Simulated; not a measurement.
C₇H₅O₂Ru: single-point calculation

- system: C₇H₅O₂Ru (RuCp(CO)2), multiplicity 4
- method: UKS PBE-D4/def2-TZVP

The geometry comes from this level: PBE-D4/def2-SVP.

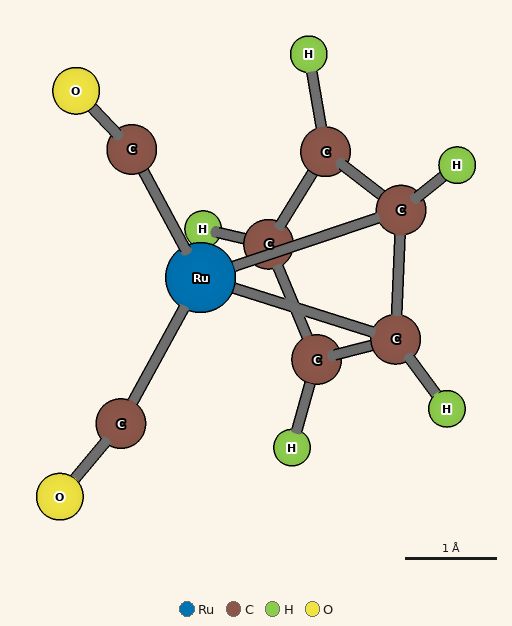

Figure 1. The structure as given in the input (ball-and-stick view, seen at a tilt). Sticks mark near contacts.

## The input
```yaml
crystal:
  periodic: [false, false, false]
  atoms:
    - {symbol: Ru, position_ang: [0.013255, 0.006818, -1.000044]}
    - {symbol: C, position_ang: [1.211168, -0.045576, 1.190359]}
    - {symbol: C, position_ang: [0.334050, -1.180684, 1.151170]}
    - {symbol: C, position_ang: [-1.022503, -0.712031, 1.151792]}
    - {symbol: C, position_ang: [-0.985162, 0.708175, 1.079662]}
    - {symbol: C, position_ang: [0.404190, 1.122579, 1.102574]}
    - {symbol: H, position_ang: [2.306818, -0.076374, 1.211080]}
    - {symbol: H, position_ang: [0.647544, -2.232869, 1.177173]}
    - {symbol: H, position_ang: [-1.922241, -1.338243, 1.139463]}
    - {symbol: H, position_ang: [-1.854513, 1.377264, 1.059104]}
    - {symbol: H, position_ang: [0.765171, 2.158723, 1.101988]}
    - {symbol: C, position_ang: [1.497288, 0.469524, -2.113790]}
    - {symbol: O, position_ang: [2.211002, 0.715365, -3.008546]}
    - {symbol: C, position_ang: [-1.451400, -0.400351, -2.160993]}
    - {symbol: O, position_ang: [-2.154666, -0.572322, -3.080981]}
basis:
  gaussian: {orbitals: def2-TZVP, initial_orbitals: start.molden}
magnetization: {spin_polarized: true, initial_magnetization: 3}
hamiltonian: {xc: pbe, dispersion: d4}
scf: {omitted_lower_state_checks: [starts]}
output: {orbitals: {seedname: orbitals}}
```

Hardware: 4 threads of Arm Neoverse V2, 23 GiB of memory available, shared host.

Launch command:
```bash
dft run in.yaml --threads 4 --pin off --events-out ev --progress --plain --max-ram 6963MiB
```

## What the program printed
```
Functional definition: PBE
  name "PBE"
  cite "Perdew, Burke & Ernzerhof, Phys. Rev. Lett. 77, 3865 (1996) doi:10.1103/PhysRevLett.77.3865"
  parent pbe
  parameter kappa = 0.804
  parameter beta = 0.06672455060314922
  exchange = pbe_x(kappa = kappa, mu = beta*pi^2/3)
  correlation = pbe_c(beta = beta)
these checks for a lower state are left out or cut short: starts
2136 factors; their error is unknown
mean field evaluation 1: about -14008.5458 eV, gradient 9.1e0 eV
mean field evaluation 2: about -14008.8258 eV, gradient 3.9e-1 eV
mean field evaluation 4: about -14008.7982 eV, gradient 4.9e-1 eV
mean field evaluation 8: about -14008.7989 eV, gradient 1.5e-5 eV
mean field -14008.79892920 eV, -514.8138651432 hartree, gradient 1.5e-5 eV, S^2 3.756512; 0 other end points of the search recorded, 0 dependent functions left out
reference -14008.79899247 eV, -514.8138674684 hartree; 41, 38 occupied and 308, 311 virtual orbitals, 2136 factors
Total energy: -14009.31355112 eV, -514.8327771497 hartree
Checks for a lower state left out: starts
```

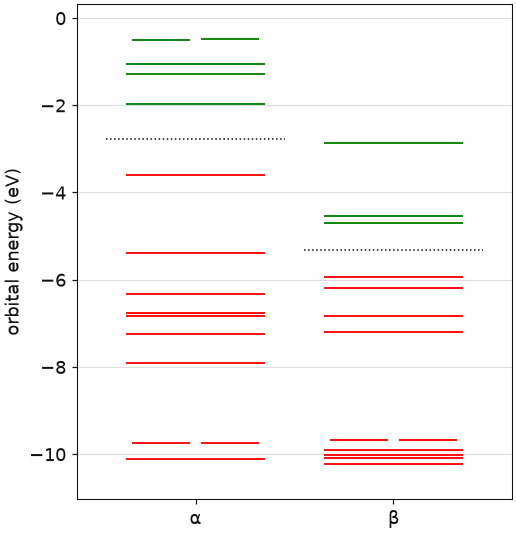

Figure 2. Orbital energies near the frontier for α and β spins; the dotted line parts filled from empty levels, and levels within 0.02 eV of each other stand side by side. α: highest filled −3.60 eV, lowest empty −1.97 eV, 1.63 eV apart; β: highest filled −5.94 eV, lowest empty −4.71 eV, 1.23 eV apart.

## Results in brief

- outcome: converged
- total energy: −14009.3136 eV
- mean-field energy: −14008.7990 eV
- dispersion energy: −0.5146 eV
- ⟨S²⟩: 3.757
- SCF solution under orbital rotations: stable
- HOMO (either spin): −3.60 eV
- LUMO (either spin): −4.71 eV
- wall time: 13 s (CPU time 46 s)
- peak memory: 0.75 GiB
